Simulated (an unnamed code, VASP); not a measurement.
## S: VASP beside the unnamed code

Wanted: the spread between two codes on one cell, functional and k mesh.

Calculated with the unnamed code; plane waves, with VASP 6.6.1 beside it; single point at PBEsol.

### 1. The structure

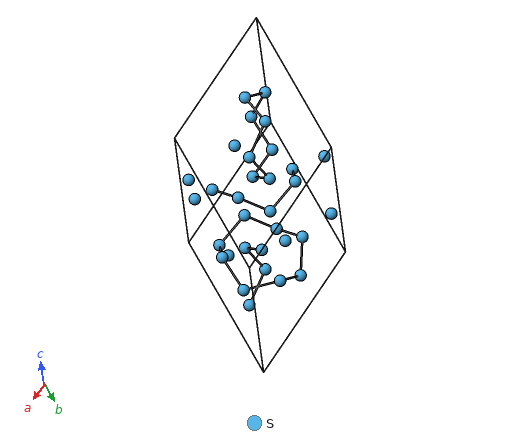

The starting structure, seen slightly off an axis (sulfur blue). Bonds to atoms that aren't drawn are left out.

### 2. The unnamed code: single point, PBEsol

The unnamed code runs on its default PAW (the set named soft_2) files.

With cell and atoms fixed, the geometry can't cause a difference; cores, projectors, grids and the points listed under the comparison can.

File input.yaml:

```yaml
crystal:
  lattice:
    - [0.0, 6.3938, 12.4714]
    - [5.24735, 0.0, 12.4714]
    - [5.24735, 6.3938, 0.0]
  atoms:
    - { symbol: S, position: [0.57629, 0.77109, 0.77031] }
    - { symbol: S, position: [0.77109, 0.57629, 0.88231] }
    - { symbol: S, position: [0.88231, 0.77031, 0.77109] }
    - { symbol: S, position: [0.77031, 0.88231, 0.57629] }
    - { symbol: S, position: [0.67371, 0.47891, 0.47969] }
    - { symbol: S, position: [0.47891, 0.67371, 0.36769] }
    - { symbol: S, position: [0.36769, 0.47969, 0.47891] }
    - { symbol: S, position: [0.47969, 0.36769, 0.67371] }
    - { symbol: S, position: [0.34996, 0.89076, 0.94384] }
    - { symbol: S, position: [0.89076, 0.34996, 0.81544] }
    - { symbol: S, position: [0.81544, 0.94384, 0.89076] }
    - { symbol: S, position: [0.94384, 0.81544, 0.34996] }
    - { symbol: S, position: [0.90004, 0.35924, 0.30616] }
    - { symbol: S, position: [0.35924, 0.90004, 0.43456] }
    - { symbol: S, position: [0.43456, 0.30616, 0.35924] }
    - { symbol: S, position: [0.30616, 0.43456, 0.90004] }
    - { symbol: S, position: [0.30467, 0.79287, 0.88693] }
    - { symbol: S, position: [0.79287, 0.30467, 0.01553] }
    - { symbol: S, position: [0.01553, 0.88693, 0.79287] }
    - { symbol: S, position: [0.88693, 0.01553, 0.30467] }
    - { symbol: S, position: [0.94533, 0.45713, 0.36307] }
    - { symbol: S, position: [0.45713, 0.94533, 0.23447] }
    - { symbol: S, position: [0.23447, 0.36307, 0.45713] }
    - { symbol: S, position: [0.36307, 0.23447, 0.94533] }
    - { symbol: S, position: [0.37345, 0.61665, 0.06075] }
    - { symbol: S, position: [0.61665, 0.37345, 0.94915] }
    - { symbol: S, position: [0.94915, 0.06075, 0.61665] }
    - { symbol: S, position: [0.06075, 0.94915, 0.37345] }
    - { symbol: S, position: [0.87655, 0.63335, 0.18925] }
    - { symbol: S, position: [0.63335, 0.87655, 0.30085] }
    - { symbol: S, position: [0.30085, 0.18925, 0.63335] }
    - { symbol: S, position: [0.18925, 0.30085, 0.87655] }
hamiltonian:
  xc: pbesol
  pseudopotentials: { kind: paw }
kpoints:
  mp_grid: { grid: [4, 4, 4] }
scf:
  occupations: { method: gaussian, width: 0.05 }
  n_extra_bands: 12
output:
  forces: true
  stress: true
  eigenvalues: true
```

The run is started by

```bash
$ dft run input.yaml --threads 8 --pin off --max-ram 18432MiB --backend cpu --events-out ev --progress --plain --runs-dir out
```

Numbers of over 12 decimals in the logs are rounded to 6 here.

The program printed:

```text
scf.n_extra_bands = 12 over 96 filled bands (N_el = 192.0): the run solves 108 bands
Engine: dft, aarch64-unknown-linux-gnu
Pseudopotentials: kind: paw
Pseudopotential: S, paw, valence charge 6, recommended cutoff 420 eV (normal), S.paw
Functional definition: PBEsol
  exchange = pbesol_x
  correlation = pbesol_c
Crystal: 32 atoms, lattice volume = 836.844 Å³
Basis set: ecut = 420 eV, 16377 PW (Γ), exchange–correlation on 192×192×120 points (8 copies of the dense FFT grid, shifted against one another)
Bands: 108, of which v1, the nominal top of the filled ones, is band 96 counted from 1 (95 counted from 0)
Symmetry: 8 space group operations
Space group: Fddd (ITA 70), of the structure as read, at distance tolerance 9.4e-5 Å
k-points: 18 of 64
Non-local potential: S, projectors of the file, l = 0: 2, l = 1: 2, l = 2: 2
PAW form: soft (Blöchl's): semilocal exchange-correlation on the pseudo side does not see the compensation charge
PAW frozen core: S, regenerated for the run's functional, and the local potential with it (the file was generated under x = pbe(κ = 0.804, μ = 0.219515), c = pbe(β = 0.066725))
PAW one-centre angular grid: S, 110 points (default); XC on 64 Gauss nodes
Initial density: superposition of atomic densities (neutral atoms: chi_scale 0, normalization atom), corrected by the library's trained network
Initial wavefunctions: pseudopotential atomic-orbital guess
Functional: x = pbesol(κ = 0.804, μ = 0.123457), c = pbesol(β = 0.046)
SCF iter   1: F=—  HF=-28316.416243 eV  |F-HF|=—  |Δ(HF+E_count)|=         —  Δρ=3.64e-3  dr2=1.12e-1  ethr=1.77e-3  ⟨swp⟩=6.9  Hψ=8108  notcnv=0
preconditioner: auto → Resta (q_TF=auto, 2.135 Å⁻¹)  ε∞=5.0  [insulator: Δε(μ)=2.009 eV  Ē_g=8.947 eV  σ=0.050 eV  W_gap=1.00  n_scr=134 (ndim 8)  ℏωp=17.8 eV  f_vac=0.032  D(μ)=0.00/eV (n_scr^D=0)  ε∞_Penn≈5.0]
SCF iter   2: F=—  HF=-28316.402284 eV  |F-HF|=—  |Δ(HF+E_count)|=   1.40e-2  Δρ=1.94e-3  dr2=3.48e-2  ethr=5.85e-5  ⟨swp⟩=2.5  Hψ=3439  notcnv=0  defer=3
SCF iter   3: F=—  HF=-28316.405286 eV  |F-HF|=—  |Δ(HF+E_count)|=   3.00e-3  Δρ=2.82e-4  dr2=8.85e-4  ethr=1.81e-5  ⟨swp⟩=2.3  Hψ=3175  notcnv=0  defer=3
SCF iter   4: F=—  HF=-28316.406193 eV  |F-HF|=—  |Δ(HF+E_count)|=   9.07e-4  Δρ=1.07e-4  dr2=1.48e-4  ethr=4.61e-7  ⟨swp⟩=2.0  Hψ=3491  notcnv=0  defer=3
SCF iter   5: F=—  HF=-28316.406257 eV  |F-HF|=—  |Δ(HF+E_count)|=   6.37e-5  Δρ=3.66e-5  dr2=1.27e-5  ethr=7.69e-8  ⟨swp⟩=2.0  Hψ=3042  notcnv=0  defer=3
SCF iter   6: F=—  HF=-28316.406557 eV  |F-HF|=—  |Δ(HF+E_count)|=   3.00e-4  Δρ=1.31e-5  dr2=2.90e-6  ethr=6.64e-9  ⟨swp⟩=2.0  Hψ=3436  notcnv=0  defer=3
SCF iter   7: F=—  HF=-28316.406558 eV  |F-HF|=—  |Δ(HF+E_count)|=   1.52e-6  Δρ=3.29e-6  dr2=1.35e-7  ethr=1.51e-9  ⟨swp⟩=2.0  Hψ=3019  notcnv=0  defer=3
SCF iter   8: F=-28316.406558 eV  HF=-28316.406558 eV  |F-HF|=2.78e-9  |Δ(HF+E_count)|=   1.90e-7  Δρ=1.22e-6  dr2=2.41e-8  ethr=5.21e-11  ⟨swp⟩=9.9  Hψ=7955  notcnv=0
SCF 1 converged in 8 iterations: F = -28316.406558 eV  dr2 = 2.41e-8
  greatest PAW one-centre occupation: 0.869 electrons in one spin orbital (limit 2), on the S atom at site 7 (counted from 0), in its partial waves of l = 0
SCF converged after 8 iterations
Free energy (F): -28316.406558 eV
Harris-Foulkes:  -28316.406558 eV  (|F-HF|=2.78e-9)
Internal energy: -28316.406558 eV  (E = F + TS)
E sigma→0 (E₀):  -28316.406558 eV
Fermi energy:    3.755291 eV
--- Per-component energies (eV) ---
  E_band       = -679.069440
  E_kinetic    = 3392.304061
  E_local      = -5947.459343  (includes V_loc(G=0)·N_el)
  E_nonlocal   = 933.558970
  E_hartree    = 1934.909010
  E_xc         = -3054.010171
  E_vxc        = -2765.627014  (∫ρ·V_xc dr)
  E_paw        = -18693.323446  (= ΣΔE_a)
  E_vpaw       = -161.662771  (= ΣTr[D̂ρ^β])
  E_aug_tail   = 0.000051  (compensation charges beyond the density's cutoff)
  E_ewald      = -6884.368067
  E_core_change = 1.982378  (= ΣΔE_core)
  E_smearing   = -0.000000  (= −TS)
  E_closure    = -0.000000  (closes the sum)
  Σ components = -28316.406558   (vs F -28316.406558, Δ=0.00e0)
--- Forces (eV/Å), atoms counted from 1 ---
  atom   1  S      0.10165730    -0.55661250     0.01562397
  atom   2  S     -0.10165730     0.55661250     0.01562397
  atom   3  S      0.10165730     0.55661250    -0.01562397
  atom   4  S     -0.10165730    -0.55661250    -0.01562397
  atom   5  S     -0.10165730     0.55661250    -0.01562397
  atom   6  S      0.10165730    -0.55661250    -0.01562397
  atom   7  S     -0.10165730    -0.55661250     0.01562397
  atom   8  S      0.10165730     0.55661250     0.01562397
  atom   9  S      0.01136970    -0.11063025    -0.09346991
  atom  10  S     -0.01136970     0.11063025    -0.09346991
  atom  11  S      0.01136970     0.11063025     0.09346991
  atom  12  S     -0.01136970    -0.11063025     0.09346991
  atom  13  S     -0.01136970     0.11063025     0.09346991
  atom  14  S      0.01136970    -0.11063025     0.09346991
  atom  15  S     -0.01136970    -0.11063025    -0.09346991
  atom  16  S      0.01136970     0.11063025    -0.09346991
  atom  17  S      0.13012216    -0.08689565     0.11818864
  atom  18  S     -0.13012216     0.08689565     0.11818864
  atom  19  S      0.13012216     0.08689565    -0.11818864
  atom  20  S     -0.13012216    -0.08689565    -0.11818864
  atom  21  S     -0.13012216     0.08689565    -0.11818864
  atom  22  S      0.13012216    -0.08689565    -0.11818864
  atom  23  S     -0.13012216    -0.08689565     0.11818864
  atom  24  S      0.13012216     0.08689565     0.11818864
  atom  25  S      0.16472965    -0.07683867    -0.04502654
  atom  26  S     -0.16472965     0.07683867    -0.04502654
  atom  27  S      0.16472965     0.07683867     0.04502654
  atom  28  S     -0.16472965    -0.07683867     0.04502654
  atom  29  S     -0.16472965     0.07683867     0.04502654
  atom  30  S      0.16472965    -0.07683867     0.04502654
  atom  31  S     -0.16472965    -0.07683867    -0.04502654
  atom  32  S      0.16472965     0.07683867    -0.04502654
  max |Σ_I F_I| component: 9.71e-17 eV/Å
--- Stress (GPa, compression-positive) ---
        0.542388       0.000000       0.000000
        0.000000       1.367777       0.000000
        0.000000       0.000000      -0.296589
  P = ⅓ Tr σ = 0.5379 GPa (5.379 kbar)
--- Band table (eV; the first three rows and the last of 18) ---
  k-point 0: bands = [... 92 lower, 2.0034, 2.0300, 2.5007, 2.7489, 4.8192, 5.0110, 5.1418, 5.2519, ... 8 higher]
  k-point 1: bands = [... 92 lower, 2.0662, 2.1290, 2.4609, 2.6415, 4.9026, 4.9936, 5.1244, 5.2167, ... 8 higher]
  k-point 2: bands = [... 92 lower, 2.1973, 2.2193, 2.2511, 2.5481, 4.9683, 5.0318, 5.1295, 5.1893, ... 8 higher]
  k-point 17: bands = [... 92 lower, 1.9872, 1.9872, 2.6358, 2.6358, 5.0599, 5.0599, 5.0833, 5.0833, ... 8 higher]
```

Elapsed: 33 s, on 8 threads of Arm Neoverse N1, shared host; peak memory 4.7 GiB; 4.3 min of CPU time.

The run ends at a pressure of 0.54 GPa, with forces up to 0.57 eV/Å.

### 3. VASP: single point, PBEsol

The same cell, functional, mesh and smearing now go to VASP, with its own data sets and cutoff.

Lines of VASP's logs that name or quote its potential files are left out.

File INCAR:

```
SYSTEM = S
PREC = Accurate
ENCUT = 400
EDIFF = 1E-05
NELM = 100
ISMEAR = 0
SIGMA = 0.05
LREAL = Auto
ALGO = Fast
GGA = PS
NBANDS = 128
LORBIT = 11
LWAVE = .FALSE.
LCHARG = .FALSE.
NCORE = 4
```

File POSCAR:

```
S
1.0
    0.0000000000      6.3938000000     12.4714000000
    5.2473500000      0.0000000000     12.4714000000
    5.2473500000      6.3938000000      0.0000000000
S
32
Direct
    0.5762900000      0.7710900000      0.7703100000
    0.7710900000      0.5762900000      0.8823100000
    0.8823100000      0.7703100000      0.7710900000
    0.7703100000      0.8823100000      0.5762900000
    0.6737100000      0.4789100000      0.4796900000
    0.4789100000      0.6737100000      0.3676900000
    0.3676900000      0.4796900000      0.4789100000
    0.4796900000      0.3676900000      0.6737100000
    0.3499600000      0.8907600000      0.9438400000
    0.8907600000      0.3499600000      0.8154400000
    0.8154400000      0.9438400000      0.8907600000
    0.9438400000      0.8154400000      0.3499600000
    0.9000400000      0.3592400000      0.3061600000
    0.3592400000      0.9000400000      0.4345600000
    0.4345600000      0.3061600000      0.3592400000
    0.3061600000      0.4345600000      0.9000400000
    0.3046700000      0.7928700000      0.8869300000
    0.7928700000      0.3046700000      0.0155300000
    0.0155300000      0.8869300000      0.7928700000
    0.8869300000      0.0155300000      0.3046700000
    0.9453300000      0.4571300000      0.3630700000
    0.4571300000      0.9453300000      0.2344700000
    0.2344700000      0.3630700000      0.4571300000
    0.3630700000      0.2344700000      0.9453300000
    0.3734500000      0.6166500000      0.0607500000
    0.6166500000      0.3734500000      0.9491500000
    0.9491500000      0.0607500000      0.6166500000
    0.0607500000      0.9491500000      0.3734500000
    0.8765500000      0.6333500000      0.1892500000
    0.6333500000      0.8765500000      0.3008500000
    0.3008500000      0.1892500000      0.6333500000
    0.1892500000      0.3008500000      0.8765500000
```

File KPOINTS:

```
Automatic mesh
0
Gamma
4 4 4
0 0 0
```

Potentials, in the order of the species: S (PBE family, release 64).

The run is started by

```bash
$ mpirun -np 16 vasp_std
```

The program printed:

```text
[banner, memory and clock lines left out]
running   16 mpi-ranks, on    1 nodes
[...]
|                                                                             |
|               ----> ADVICE to this user running VASP <----                  |
|                                                                             |
|     You enforced a specific xc type in the INCAR file but a different       |
|     [... a line on the potential file left out ...]
|     I HOPE YOU KNOW WHAT YOU ARE DOING!                                     |
|                                                                             |

 LDA part: xc-table for (Slater+PW92), standard interpolation
 POSCAR, INCAR and KPOINTS ok, starting setup
[...]
entering main loop
       N       E                     dE             d eps       ncg     rms          rms(c)
DAV:   1     0.105690095917E+04    0.10569E+04   -0.69561E+04  4616   0.104E+03
DAV:   2    -0.367604712917E+02   -0.10937E+04   -0.10487E+04  5800   0.217E+02
DAV:   3    -0.138655709015E+03   -0.10190E+03   -0.10006E+03  5480   0.723E+01
DAV:   4    -0.141500762466E+03   -0.28451E+01   -0.28113E+01  5816   0.132E+01
[...]
RMM:  11    -0.140165103556E+03   -0.10633E-03   -0.53590E-04  5734   0.625E-02    0.104E-01
RMM:  12    -0.140165110571E+03   -0.70151E-05   -0.21026E-04  5743   0.341E-02    0.423E-02
RMM:  13    -0.140165113477E+03   -0.29058E-05   -0.38682E-05  4430   0.139E-02
   1 F= -.14016511E+03 E0= -.14016511E+03  d E =-.140081E-10
```

Parts of OUTCAR (step 3):

```text
  Total        1.1809313      5.1366241     -3.8092507      0.0000000      0.0000000      0.0000000
  in kB        2.2609498      9.8343143     -7.2929939      0.0000000      0.0000000      0.0000000
  external PRESSURE =       1.6007567 kB  Pullay stress =       0.0000000 kB

 POSITION                                       TOTAL-FORCE (eV/Angst)
 -----------------------------------------------------------------------------------
      8.08827      8.60989     16.80371         0.128276     -0.471334     -0.035754
      7.65378     10.57151     16.80371        -0.128276      0.471334     -0.035754
      8.08827     10.57151     20.61049         0.128276      0.471334      0.035754
      7.65378      8.60989     20.61049        -0.128276     -0.471334      0.035754
      5.03011      7.37461     14.37479        -0.128276      0.471334      0.035754
      5.46459      5.41299     14.37479         0.128276     -0.471334      0.035754
      5.03011      5.41299     10.56801        -0.128276     -0.471334     -0.035754
      5.46459      7.37461     10.56801         0.128276      0.471334     -0.035754
      9.62679      8.27230     15.47352        -0.069202     -0.114599     -0.108405
      6.11526     10.90910     15.47352         0.069202      0.114599     -0.108405
      9.62679     10.90910     21.94068        -0.069202      0.114599      0.108405
      6.11526      8.27230     21.94068         0.069202     -0.114599      0.108405
      3.49159      7.71220     15.70498         0.069202      0.114599      0.108405
      7.00311      5.07540     15.70498        -0.069202     -0.114599      0.108405
[...]
-----------------------------------------------------------------------------------
    total drift:                               -0.000000      0.000000      0.000000

  FREE ENERGIE OF THE ION-ELECTRON SYSTEM (eV)
  ---------------------------------------------------
  free  energy   TOTEN  =      -140.1651134768 eV

  energy  without entropy=     -140.1651134768  energy(sigma->0) =     -140.16511348

[... 3 further parts left out ...]
[key lines of the parts left out:]
E-fermi :   2.0145
```

The run ends at a pressure of 0.16 GPa, with forces up to 0.49 eV/Å.

### 4. Side by side

Known differences besides the PAW data sets themselves: the cutoff is 420 eV in the unnamed code and 400 eV in VASP (PREC = Accurate, projectors in real space); the unnamed code makes its cores anew for this functional, VASP keeps those of its PBE data sets; VASP leaves aspherical gradient terms in its spheres out (LASPH is not set), the unnamed code keeps them. Total energies have different zeros and are not compared.

Both answers:

```csv
quantity,unnamed code,VASP,difference
pressure (GPa),0.54,0.16,+0.38
gap on the k mesh (eV),2.014,2.047,-0.033
```

Forces on 10 of the 32 atoms, picked by the larger force of the two programs (eV/Å; atoms numbered as in POSCAR):

```csv
atom,"unnamed code x, y, z","VASP x, y, z"
S1,"0.102, -0.557, 0.016","0.128, -0.471, -0.036"
S2,"-0.102, 0.557, 0.016","-0.128, 0.471, -0.036"
S3,"0.102, 0.557, -0.016","0.128, 0.471, 0.036"
S4,"-0.102, -0.557, -0.016","-0.128, -0.471, 0.036"
S5,"-0.102, 0.557, -0.016","-0.128, 0.471, 0.036"
S6,"0.102, -0.557, -0.016","0.128, -0.471, 0.036"
S7,"-0.102, -0.557, 0.016","-0.128, -0.471, -0.036"
S8,"0.102, 0.557, 0.016","0.128, 0.471, -0.036"
S23,"-0.130, -0.087, 0.118","-0.151, -0.005, 0.129"
S24,"0.130, 0.087, 0.118","0.151, 0.005, 0.129"
```

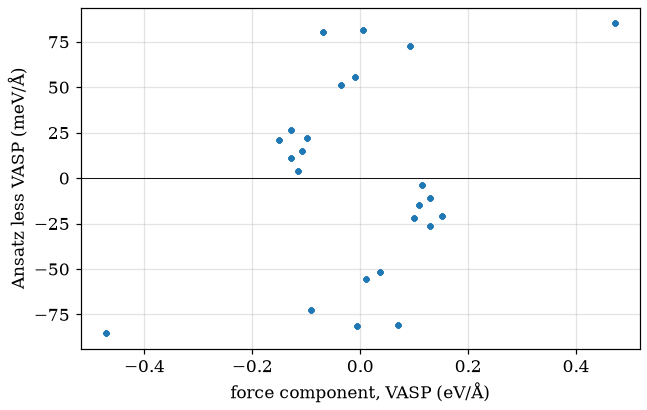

Difference of the force components against their size.

The forces differ by 53 meV/Å r.m.s., which is 32.0 % of the r.m.s. force of 0.17 eV/Å (both taken over all components).

### 5. What moves the difference

The difference is large enough to ask for its cause, so further runs change the set-up of one program at a time, as the table lists.

```csv
run,r.m.s. force difference (meV/Å)
as above,53
"cores kept as stored, as VASP does, whose cores stay as stored",58
The unnamed code's larger PAW set (cutoff 580 eV),51
norm-conserving potentials (cutoff 707 eV),42
```

Wall times of the further runs, in the table's order: the unnamed code 33 s, the unnamed code 72 s and the unnamed code 79 s, on 8 threads of Arm Neoverse N1, shared host.

### 6. What came out

- r.m.s. force difference (single point, PBEsol): 53 meV/Å

What this shows: The r.m.s. force difference is 53 meV/Å (single point, PBEsol), beyond the 12 meV/Å picked in this series as the mark of a large difference. For single point, PBEsol: no further run halves the r.m.s. force difference; only the unnamed code's side was varied, and the unnamed code's runs with other potentials lie closer to each other than to VASP, which for this quantity points to VASP's side; this was not tested here. How closely two codes agree says nothing of how well the functional describes the real material.

[Lines on the potential files, build, host, timing and source positions are cut from VASP's logs without a mark.]

[Logs are printed without paths, hosts, clocks, repeated set-up lines and the standing remarks that a program may print on its own settings, such as how far it seeks lower states.]

[Hosts, paths, dates, database ids (printed as entryN), source tags and the programs' standing remarks are cut or masked in the printed files.]
